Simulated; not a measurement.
# Structure of Cu₃Ge

Cu₃Ge in the orthorhombic space group Pmmn, a = 4.160 Å, b = 5.210 Å and c = 4.509 Å. The picture shows the structure after relaxing cell and atoms with PBEsol.

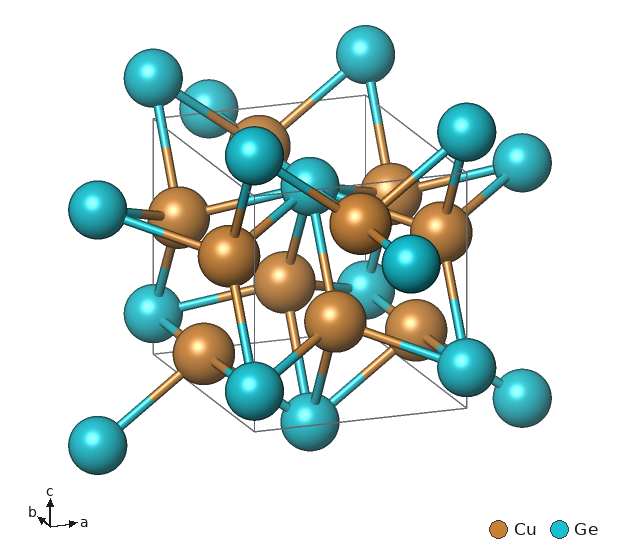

Thin lines mark the conventional cell. Atoms beyond the cell are drawn where they complete the neighbours of those inside.

Each Cu has four Ge neighbours, 2.56–2.64 Å away. Each Ge is bound to twelve Cu. The bonds link all atoms into one three-dimensional net.

The conventional cell holds 2 formula units in 97.7 Å³, which makes a density of 8.95 g/cm³. The run says nothing on whether this crystal structure is the stable one.

The run (cell relaxation, PBEsol, Cu3Ge, 8 atoms, k-mesh 9×8×9, cutoff 420 eV) took 91 s on 4 threads of Arm Neoverse V1, shared host.
